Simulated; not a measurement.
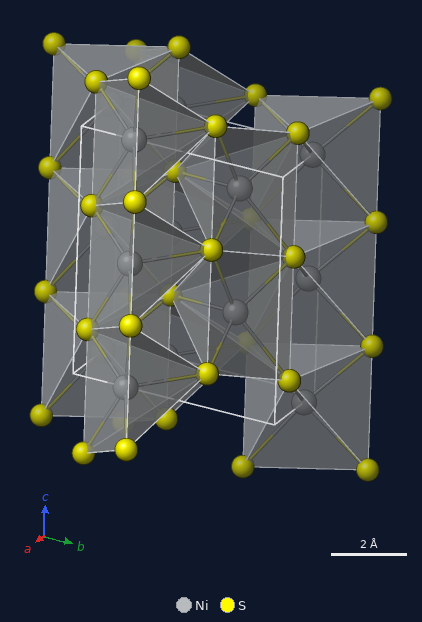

Figure 1. The input geometry (polyhedral view of the cell of the calculation, seen slightly off an axis; polyhedra are completed across the faces of the cell).

## NiS: single-point calculation (part 1 of 2)

The run: single-point calculation of NiS (12 atoms in the cell). Method and program: DFT, PBE, plane waves, PAW, Ueff = 6.2 eV on Ni d, spin-polarised.

The structure derives from an entry of the Crystallography Open Database.

**Input file**
```yaml
crystal:
  lattice:
    - [-5.0121327249, 2.893756178, 1.109353578]
    - [5.0121327249, 2.893756178, 1.109353578]
    - [0.0, -2.0e-10, -6.6561214683]
  atoms:
    - { symbol: Ni, position: [0.2609764532, 0.0, -0.0012895357], spin: 2.0 }
    - { symbol: Ni, position: [-0.2609764532, -0.2609764532, -0.1317777623], spin: -2.0 }
    - { symbol: Ni, position: [0.0, 0.2609764532, -0.0012895357], spin: 2.0 }
    - { symbol: S, position: [-0.3402614415, 0.0, -0.364124629] }
    - { symbol: S, position: [0.3402614415, 0.3402614415, -0.1939939082] }
    - { symbol: S, position: [0.0, -0.3402614415, -0.364124629] }
    - { symbol: Ni, position: [0.2609764532, 0.0, 0.4987104643], spin: -2.0 }
    - { symbol: Ni, position: [-0.2609764532, -0.2609764532, 0.3682222377], spin: 2.0 }
    - { symbol: Ni, position: [0.0, 0.2609764532, 0.4987104643], spin: -2.0 }
    - { symbol: S, position: [-0.3402614415, 0.0, 0.135875371] }
    - { symbol: S, position: [0.3402614415, 0.3402614415, 0.3060060918] }
    - { symbol: S, position: [0.0, -0.3402614415, 0.135875371] }
basis:
  ecutwfc: 300
  ecutrho_ratio: 4
kpoints:
  mp_grid: { grid: [4, 4, 2] }
hamiltonian:
  xc: pbe
  hubbard: { sites: [{ species: Ni, l: d, u_eff: 6.2 }] }
scf:
  occupations: { method: gaussian, width: 0.05 }
output:
  forces: true
  stress: true
  eigenvalues: true
  populations: true
  hubbard: { sites: [{ species: Ni, l: d }] }
magnetization:
  spin_polarized: true
```

Launch command:
```bash
dft run input.yaml --threads 4 --pin off --max-ram 10240MiB --backend cpu --events-out ev --progress --plain --runs-dir out
```

**Log**
```
Warning: basis.ecutwfc = 300 eV is below the records' recommended 420 eV, and the density's cutoff is lower with it unless basis.ecutrho_ratio is high enough to keep the records' density cutoff: compare with a run at a higher cutoff
Warning: basis.ecutrho_ratio = 4 (ecutrho = 1200 eV) is below the records' recommended 1680 eV
Ni: projections on atomic orbitals take those of the free atom [Ne] 3s2 3p6 3d8 4s2, of charge +0.00 (hamiltonian.pseudopotentials.projection_atoms); the dataset's partial waves leave at most 1.6e-6 of an orbital's norm unspanned inside its sphere
S: projections on atomic orbitals take those of the free atom [Ne] 3s2 3p4, of charge +0.00 (hamiltonian.pseudopotentials.projection_atoms); the dataset's partial waves leave at most 1.6e-7 of an orbital's norm unspanned inside its sphere
Engine: dft, x86_64-unknown-linux-gnu
Pseudopotentials: kind: paw
Pseudopotential: Ni, paw, valence charge 18, recommended cutoff 420 eV (normal), Ni.paw
Pseudopotential: S, paw, valence charge 6, recommended cutoff 420 eV (normal), S.paw
Functional definition: PBE
  parameter kappa = 0.804
  parameter beta = 0.06672455060314922
  exchange = pbe_x(kappa = kappa, mu = beta*pi^2/3)
  correlation = pbe_c(beta = beta)
Crystal: 12 atoms, lattice volume = 193.079 Å³
Basis set: ecut = 300 eV, 2273 PW (Γ), exchange–correlation on 72×72×80 points (8 copies of the dense FFT grid, shifted against one another)
Bands: 94, of which v1, the nominal top of the filled ones, is band 72 counted from 1 (71 counted from 0)
Symmetry: 2 space group operations
Space group: Cm (ITA 8), of the structure as read, at distance tolerance 5.8e-5 Å
Magnetic group: BNS 8.35 (UNI 42), of the structure as read, at distance tolerance 5.8e-5 Å
k-points: 14 of 32 (time reversal used)
Non-local potential: Ni, projectors of the file, l = 0: 3, l = 1: 2, l = 2: 3, l = 3: 1
Non-local potential: S, projectors of the file, l = 0: 2, l = 1: 2, l = 2: 2
PAW form: soft (Blöchl's): semilocal exchange-correlation on the pseudo side does not see the compensation charge
PAW one-centre angular grid: Ni, 590 points (default); XC on 64 Gauss nodes
PAW one-centre angular grid: S, 110 points (default); XC on 64 Gauss nodes
Initial density: superposition of atomic densities (chi_scale 0.1, normalization cell)
Starting moments: Σ|m| = 12 μB on 6 of 12 sites
Starting magnetic order: antiferromagnet; a translation exchanges its spin sublattices: spin-degenerate at every k-point
Initial wavefunctions: pseudopotential atomic-orbital guess
Functional: x = pbe(κ = 0.804, μ = 0.2195149727645171), c = pbe(β = 0.06672455060314922)
SCF iter   1: F=—  HF=-40432.538062 eV  |F-HF|=—  |Δ(HF+E_count)|=         —  Δρ=1.33e-1 (↑1.33e-1 ↓1.33e-1)  dr2=4.93e1  dr2_m=1.84e1  M=0.000 μB ∫|m|=4.223 μB  β_m=0.30  ethr=3.10e-3  ⟨swp⟩=5.4  Hψ=4712  notcnv=0  defer=23
preconditioner: auto → Resta (q_TF=auto, 2.598 Å⁻¹)  ε∞=7.5  [insulator: Δε(μ)=0.051 eV  Ē_g=10.258 eV  σ=0.050 eV  W_gap=0.53  n_scr=58 (ndim 8)  ℏωp=26.2 eV  f_vac=0.000  D(μ)=5.72/eV (n_scr^D=38)  ε∞_Penn≈7.5]
spin=Collinear: Resta preconditioning applied to the charge; magnetization (m = ρ↑ − ρ↓) channel mixes plain (no charge-response kernel on spin).
SCF iter   2: F=—  HF=-40432.671613 eV  |F-HF|=—  |Δ(HF+E_count)|=   1.34e-1  Δρ=4.41e-2 (↑4.41e-2 ↓4.41e-2)  dr2=1.96e0  dr2_m=2.23e0  M=0.000 μB ∫|m|=7.008 μB  β_m=0.30  ethr=3.10e-3  ⟨swp⟩=3.0  Hψ=2575  notcnv=0  defer=224
preconditioner: auto → Kerker (q_TF=auto, 2.598 Å⁻¹)  [metal: Δε(μ)=0.011 eV  Ē_g=9.642 eV  σ=0.050 eV  W_gap=0.12  n_scr=58 (ndim 8)  ℏωp=26.2 eV  f_vac=0.000  D(μ)=12.60/eV (n_scr^D=136)]
spin=Collinear: Kerker preconditioning applied to the charge; magnetization (m = ρ↑ − ρ↓) channel mixes plain (no charge-response kernel on spin).
SCF iter   3: F=—  HF=-40434.234024 eV  |F-HF|=—  |Δ(HF+E_count)|=    1.56e0  Δρ=4.30e-2 (↑4.30e-2 ↓4.30e-2)  dr2=2.26e0  dr2_m=2.60e0  M=0.000 μB ∫|m|=6.132 μB  β_m=0.30  ethr=1.36e-3  ⟨swp⟩=2.0  Hψ=2173  notcnv=0  defer=224
SCF iter   4: F=—  HF=-40435.729021 eV  |F-HF|=—  |Δ(HF+E_count)|=    1.49e0  Δρ=3.14e-2 (↑3.14e-2 ↓3.14e-2)  dr2=5.50e0  dr2_m=4.01e-1  M=0.000 μB ∫|m|=7.752 μB  β_m=0.30  ethr=1.36e-3  ⟨swp⟩=2.1  Hψ=1900  notcnv=0  defer=224
SCF iter   5: F=—  HF=-40436.461720 eV  |F-HF|=—  |Δ(HF+E_count)|=   7.33e-1  Δρ=1.87e-2 (↑1.87e-2 ↓1.87e-2)  dr2=1.59e0  dr2_m=2.66e-1  M=0.000 μB ∫|m|=7.683 μB  β_m=0.30  ethr=1.36e-3  ⟨swp⟩=2.0  Hψ=1624  notcnv=0  defer=224
Mixer restart at iter 5: flushing history
spin-set hold released at iteration 5 (site moments contracting): the magnetisation degrees of freedom join the quasi-Newton model from the next iteration; the mixer history was flushed
SCF iter   6: F=—  HF=-40437.125430 eV  |F-HF|=—  |Δ(HF+E_count)|=   6.64e-1  Δρ=1.23e-2 (↑1.23e-2 ↓1.23e-2)  dr2=5.71e-1  dr2_m=1.67e-1  M=0.000 μB ∫|m|=7.771 μB  β_m=0.64  ethr=1.10e-3  ⟨swp⟩=2.9  Hψ=1735  notcnv=0  defer=224
SCF iter   7: F=—  HF=-40438.361035 eV  |F-HF|=—  |Δ(HF+E_count)|=    1.24e0  Δρ=1.95e-2 (↑1.95e-2 ↓1.95e-2)  dr2=1.73e0  dr2_m=2.10e-1  M=0.000 μB ∫|m|=8.640 μB  β_m=0.56  ethr=3.97e-4  ⟨swp⟩=2.6  Hψ=2125  notcnv=0  defer=216
SCF iter   8: F=—  HF=-40438.257056 eV  |F-HF|=—  |Δ(HF+E_count)|=   1.04e-1  Δρ=6.97e-3 (↑6.97e-3 ↓6.97e-3)  dr2=8.92e-2  dr2_m=7.04e-2  M=0.000 μB ∫|m|=8.649 μB  β_m=0.78  ethr=3.97e-4  ⟨swp⟩=2.1  Hψ=1866  notcnv=0  defer=212
SCF iter   9: F=—  HF=-40438.291960 eV  |F-HF|=—  |Δ(HF+E_count)|=   3.49e-2  Δρ=3.29e-3 (↑3.29e-3 ↓3.29e-3)  dr2=2.22e-2  dr2_m=1.11e-2  M=0.000 μB ∫|m|=8.595 μB  β_m=0.89  ethr=6.20e-5  ⟨swp⟩=2.1  Hψ=2133  notcnv=0  defer=212
SCF iter  10: F=—  HF=-40438.318233 eV  |F-HF|=—  |Δ(HF+E_count)|=   2.63e-2  Δρ=3.37e-3 (↑3.37e-3 ↓3.37e-3)  dr2=3.57e-2  dr2_m=7.76e-3  M=0.000 μB ∫|m|=8.596 μB  β_m=0.95  ethr=1.54e-5  ⟨swp⟩=2.1  Hψ=2160  notcnv=0  defer=209
SCF iter  11: F=—  HF=-40438.342005 eV  |F-HF|=—  |Δ(HF+E_count)|=   2.38e-2  Δρ=4.76e-3 (↑4.76e-3 ↓4.76e-3)  dr2=1.01e-1  dr2_m=9.28e-3  M=0.000 μB ∫|m|=8.608 μB  β_m=0.34  ethr=1.54e-5  ⟨swp⟩=2.0  Hψ=2363  notcnv=0  defer=209  recentre
SCF iter  12: F=—  HF=-40438.329279 eV  |F-HF|=—  |Δ(HF+E_count)|=   1.27e-2  Δρ=1.38e-3 (↑1.38e-3 ↓1.38e-3)  dr2=3.87e-3  dr2_m=1.89e-3  M=0.000 μB ∫|m|=8.602 μB  β_m=0.79  ethr=1.54e-5  ⟨swp⟩=2.1  Hψ=2428  notcnv=0  defer=210
SCF iter  13: F=—  HF=-40438.344330 eV  |F-HF|=—  |Δ(HF+E_count)|=   1.51e-2  Δρ=1.06e-3 (↑1.06e-3 ↓1.06e-3)  dr2=3.57e-3  dr2_m=6.03e-4  M=0.000 μB ∫|m|=8.577 μB  β_m=0.93  ethr=2.69e-6  ⟨swp⟩=2.6  Hψ=2325  notcnv=0  defer=210
SCF iter  14: F=—  HF=-40438.347026 eV  |F-HF|=—  |Δ(HF+E_count)|=   2.70e-3  Δρ=4.80e-4 (↑4.80e-4 ↓4.80e-4)  dr2=2.97e-4  dr2_m=1.88e-4  M=0.000 μB ∫|m|=8.528 μB  β_m=0.96  ethr=2.48e-6  ⟨swp⟩=2.2  Hψ=2482  notcnv=0  defer=210
SCF iter  15: F=—  HF=-40438.350112 eV  |F-HF|=—  |Δ(HF+E_count)|=   3.09e-3  Δρ=8.36e-4 (↑8.36e-4 ↓8.36e-4)  dr2=3.17e-3  dr2_m=4.51e-4  M=0.000 μB ∫|m|=8.491 μB  β_m=0.96  ethr=2.06e-7  ⟨swp⟩=3.0  Hψ=2398  notcnv=0  defer=210
SCF iter  16: F=—  HF=-40438.349881 eV  |F-HF|=—  |Δ(HF+E_count)|=   2.30e-4  Δρ=5.87e-4 (↑5.87e-4 ↓5.87e-4)  dr2=9.61e-4  dr2_m=3.15e-4  M=0.000 μB ∫|m|=8.499 μB  β_m=0.89  ethr=2.06e-7  ⟨swp⟩=2.9  Hψ=2305  notcnv=0  defer=210
SCF iter  17: F=—  HF=-40438.350170 eV  |F-HF|=—  |Δ(HF+E_count)|=   2.88e-4  Δρ=2.14e-4 (↑2.14e-4 ↓2.14e-4)  dr2=1.20e-4  dr2_m=4.32e-5  M=0.000 μB ∫|m|=8.492 μB  β_m=0.94  ethr=2.06e-7  ⟨swp⟩=2.0  Hψ=2478  notcnv=0  defer=210
SCF iter  18: F=—  HF=-40438.350253 eV  |F-HF|=—  |Δ(HF+E_count)|=   8.30e-5  Δρ=1.61e-4 (↑1.61e-4 ↓1.61e-4)  dr2=1.01e-4  dr2_m=9.17e-6  M=0.000 μB ∫|m|=8.494 μB  β_m=0.97  ethr=8.32e-8  ⟨swp⟩=2.0  Hψ=2050  notcnv=0  defer=210
SCF iter  19: F=—  HF=-40438.350273 eV  |F-HF|=—  |Δ(HF+E_count)|=   2.01e-5  Δρ=7.94e-5 (↑7.94e-5 ↓7.94e-5)  dr2=1.53e-5  dr2_m=6.83e-6  M=0.000 μB ∫|m|=8.494 μB  β_m=0.99  ethr=7.04e-8  ⟨swp⟩=2.0  Hψ=1663  notcnv=0  defer=210
SCF iter  20: F=—  HF=-40438.350311 eV  |F-HF|=—  |Δ(HF+E_count)|=   3.88e-5  Δρ=1.21e-4 (↑1.21e-4 ↓1.21e-4)  dr2=3.81e-5  dr2_m=1.47e-5  M=0.000 μB ∫|m|=8.491 μB  β_m=0.99  ethr=1.06e-8  ⟨swp⟩=2.9  Hψ=2305  notcnv=0  defer=210
SCF iter  21: F=—  HF=-40438.350335 eV  |F-HF|=—  |Δ(HF+E_count)|=   2.39e-5  Δρ=8.39e-5 (↑8.39e-5 ↓8.39e-5)  dr2=2.91e-5  dr2_m=3.93e-6  M=0.000 μB ∫|m|=8.492 μB  β_m=1.00  ethr=1.06e-8  ⟨swp⟩=2.3  Hψ=2116  notcnv=0  defer=210
SCF iter  22: F=—  HF=-40438.350341 eV  |F-HF|=—  |Δ(HF+E_count)|=   5.68e-6  Δρ=4.38e-5 (↑4.38e-5 ↓4.38e-5)  dr2=7.09e-6  dr2_m=1.00e-6  M=0.000 μB ∫|m|=8.492 μB  β_m=1.00  ethr=1.06e-8  ⟨swp⟩=2.0  Hψ=1727  notcnv=0  defer=210
SCF iter  23: F=—  HF=-40438.350344 eV  |F-HF|=—  |Δ(HF+E_count)|=   3.34e-6  Δρ=1.70e-5 (↑1.70e-5 ↓1.70e-5)  dr2=1.27e-6  dr2_m=1.38e-7  M=0.000 μB ∫|m|=8.492 μB  β_m=1.00  ethr=4.93e-9  ⟨swp⟩=2.4  Hψ=2048  notcnv=0  defer=210
SCF iter  24: F=—  HF=-40438.350345 eV  |F-HF|=—  |Δ(HF+E_count)|=   8.69e-7  Δρ=1.32e-5 (↑1.32e-5 ↓1.32e-5)  dr2=7.03e-7  dr2_m=7.30e-8  M=0.000 μB ∫|m|=8.492 μB  β_m=1.00  ethr=8.85e-10  ⟨swp⟩=2.4  Hψ=2136  notcnv=0  defer=210
SCF iter  25: F=-40438.350346 eV  HF=-40438.350346 eV  |F-HF|=2.08e-8  |Δ(HF+E_count)|=   3.36e-7  Δρ=5.29e-6 (↑5.29e-6 ↓5.29e-6)  dr2=7.49e-8  dr2_m=2.17e-8  M=0.000 μB ∫|m|=8.491 μB  ethr=6.94e-11  ⟨swp⟩=8.6  Hψ=6797  notcnv=0
SCF 1 converged in 25 iterations: F = -40438.350346 eV  dr2 = 7.49e-8
  greatest PAW one-centre occupation: 1.004 electrons in one spin orbital (limit 2), on the Ni atom at site 6 (counted from 0), in its partial waves of l = 1
Symmetry: 1 space group operations
k-points: 20 of 32 (time reversal used)
Initial density: read from a saved state, or passed on in memory by an earlier SCF of this step, an earlier step, the calling program or the single point that the run made first
Starting moments: Σ|m| = 12 μB on 6 of 12 sites; this step starts from the density that it was given
Initial wavefunctions: those read from a saved state, or passed on in memory by an earlier step or the calling program
the translation (0, 0, 0.5) carries every atom to within crystal.symmetry.tolerance of an atom of its element with the starting moment reversed, but both spin channels are solved: the run starts from a saved state that isn't shown to keep it, or this solve from the single point that its walk made first
iter 1 solved again at ethr=5.20e-11 eV; its pass at ethr=6.94e-7 eV (dr2=7.49e-8 eV) is discarded
SCF iter   1: F=—  HF=-40438.350346 eV  |F-HF|=—  |Δ(HF+E_count)|=         —  Δρ=5.29e-6 (↑5.29e-6 ↓5.29e-6)  dr2=7.49e-8  dr2_m=2.17e-8  M=0.000 μB ∫|m|=8.491 μB  ethr=5.20e-11  ⟨swp⟩=1.0  Hψ=14520  notcnv=0
preconditioner: auto → Kerker (q_TF=auto, 2.598 Å⁻¹)  [metal: Δε(μ)=0.015 eV  Ē_g=10.431 eV  σ=0.050 eV  W_gap=0.17  n_scr=58 (ndim 8)  ℏωp=26.2 eV  f_vac=0.011  D(μ)=9.77/eV (n_scr^D=84)]
spin=Collinear: Kerker preconditioning applied to the charge; magnetization (m = ρ↑ − ρ↓) channel mixes plain (no charge-response kernel on spin).
SCF iter   2: F=—  HF=-40438.350530 eV  |F-HF|=—  |Δ(HF+E_count)|=   1.84e-4  Δρ=4.71e-4 (↑4.71e-4 ↓4.71e-4)  dr2=9.41e-4  dr2_m=2.02e-5  M=-0.000 μB ∫|m|=8.489 μB  ethr=6.94e-7  ⟨swp⟩=1.0  Hψ=13012  notcnv=0
SCF iter   3: F=—  HF=-40438.350408 eV  |F-HF|=—  |Δ(HF+E_count)|=   1.22e-4  Δρ=1.47e-4 (↑1.46e-4 ↓1.47e-4)  dr2=9.17e-5  dr2_m=9.75e-6  M=0.000 μB ∫|m|=8.491 μB  ethr=6.94e-7  ⟨swp⟩=1.0  Hψ=7680  notcnv=0
SCF iter   4: F=—  HF=-40438.353552 eV  |F-HF|=—  |Δ(HF+E_count)|=   3.14e-3  Δρ=7.33e-4 (↑7.13e-4 ↓7.33e-4)  dr2=2.49e-3  dr2_m=2.40e-4  M=-0.004 μB ∫|m|=8.481 μB  ethr=9.55e-8  ⟨swp⟩=1.0  Hψ=10906  notcnv=0
SCF iter   5: F=—  HF=-40438.356911 eV  |F-HF|=—  |Δ(HF+E_count)|=   3.36e-3  Δρ=1.80e-4 (↑1.80e-4 ↓1.63e-4)  dr2=1.61e-4  dr2_m=1.10e-5  M=-0.003 μB ∫|m|=8.477 μB  ethr=6.94e-7  ⟨swp⟩=1.0  Hψ=10781  notcnv=0
SCF iter   6: F=—  HF=-40438.356899 eV  |F-HF|=—  |Δ(HF+E_count)|=   1.16e-5  Δρ=6.93e-5 (↑6.93e-5 ↓6.79e-5)  dr2=2.36e-5  dr2_m=1.85e-6  M=-0.003 μB ∫|m|=8.479 μB  ethr=1.48e-7  ⟨swp⟩=1.0  Hψ=7921  notcnv=0
SCF iter   7: F=—  HF=-40438.356902 eV  |F-HF|=—  |Δ(HF+E_count)|=   2.75e-6  Δρ=9.94e-6 (↑9.40e-6 ↓9.94e-6)  dr2=1.72e-7  dr2_m=1.18e-7  M=-0.002 μB ∫|m|=8.479 μB  ethr=2.30e-8  ⟨swp⟩=1.0  Hψ=10031  notcnv=0
SCF iter   8: F=—  HF=-40438.356903 eV  |F-HF|=—  |Δ(HF+E_count)|=   1.61e-6  Δρ=4.35e-6 (↑3.61e-6 ↓4.35e-6)  dr2=7.82e-8  dr2_m=2.39e-9  M=-0.001 μB ∫|m|=8.479 μB  ethr=6.94e-11  ⟨swp⟩=1.4  Hψ=10536  notcnv=0
SCF iter   9: F=-40438.356903 eV  HF=-40438.356903 eV  |F-HF|=4.35e-9  |Δ(HF+E_count)|=   9.34e-8  Δρ=1.03e-6 (↑9.50e-7 ↓1.03e-6)  dr2=5.68e-9  dr2_m=7.04e-10  M=-0.000 μB ∫|m|=8.479 μB  ethr=6.94e-11  ⟨swp⟩=1.0  Hψ=9785  notcnv=0
SCF iter  10: F=-40438.356903 eV  HF=-40438.356903 eV  |F-HF|=4.32e-9  |Δ(HF+E_count)|=    0.00e0  Δρ=1.03e-6 (↑9.50e-7 ↓1.03e-6)  dr2=5.68e-9  dr2_m=7.04e-10  M=-0.000 μB ∫|m|=8.479 μB  ethr=3.94e-12  ⟨swp⟩=1.0  Hψ=11075  notcnv=0
SCF 2 converged in 10 iterations: F = -40438.356903 eV  dr2 = 5.68e-9
  greatest PAW one-centre occupation: 1.004 electrons in one spin orbital (limit 2), on the Ni atom at site 2 (counted from 0), in its partial waves of l = 1
the translation (0, 0, 0.5) carries every atom to within crystal.symmetry.tolerance of an atom of its element with the starting moment reversed, but both spin channels are solved: the run starts from a saved state that isn't shown to keep it, or this solve from the single point that its walk made first
iter 1 solved again at ethr=3.95e-12 eV; its pass at ethr=3.10e-3 eV (dr2=5.69e-9 eV) is discarded
```

The run behind this (12 atoms in its input) took 79 s on 4 threads of Intel Xeon 6975P-C (Granite Rapids), with a peak memory of 1.8 GiB. The host was shared, so the time is rough. The program was a development build.
